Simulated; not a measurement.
# How much light ZrO₂ reflects

ZrO₂, tetragonal, space group P4₂/nmc (No. 137); a = 3.596 Å and c = 5.177 Å. The program computed the response with PBEsol, from independent transitions between the bands, on a mesh of 8 × 8 × 6 k-points with the bands interpolated in between, with Gaussian lines of 0.17 eV full width. The curve follows from the dielectric function for the field across the optic axis.

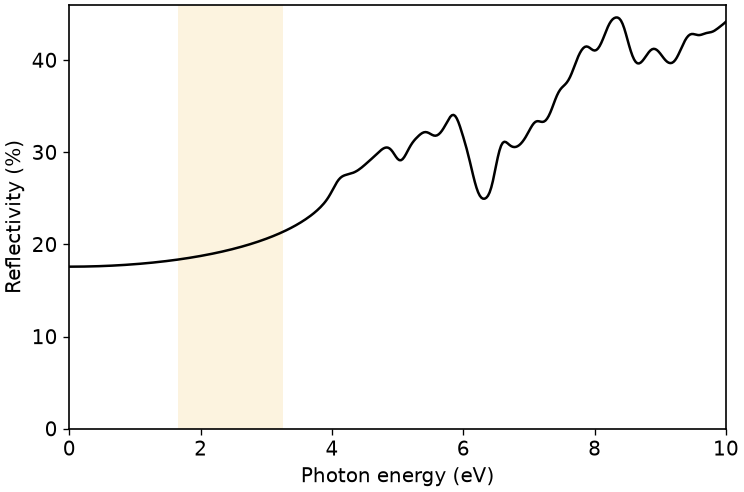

At normal incidence a surface in air reflects 18.7 % of light of 2.0 eV. Visible light is shaded. All of it lies below the calculated gap, so a perfect crystal would be colourless at this level.

Excitons, which would raise the index near the gap, are left out. Local fields are left out too. Since PBEsol tends to underestimate gaps, a measured index is probably lower. As a pure bulk crystal this form is stable only at raised temperature.

Cost of the run (SCF, optical response and bands, PBEsol, ZrO2, 6 atoms, k-mesh 6×6×5, cutoff 420 eV, dense mesh 8×8×6): 22 s of wall time on 4 threads of Arm Neoverse V1, shared host.
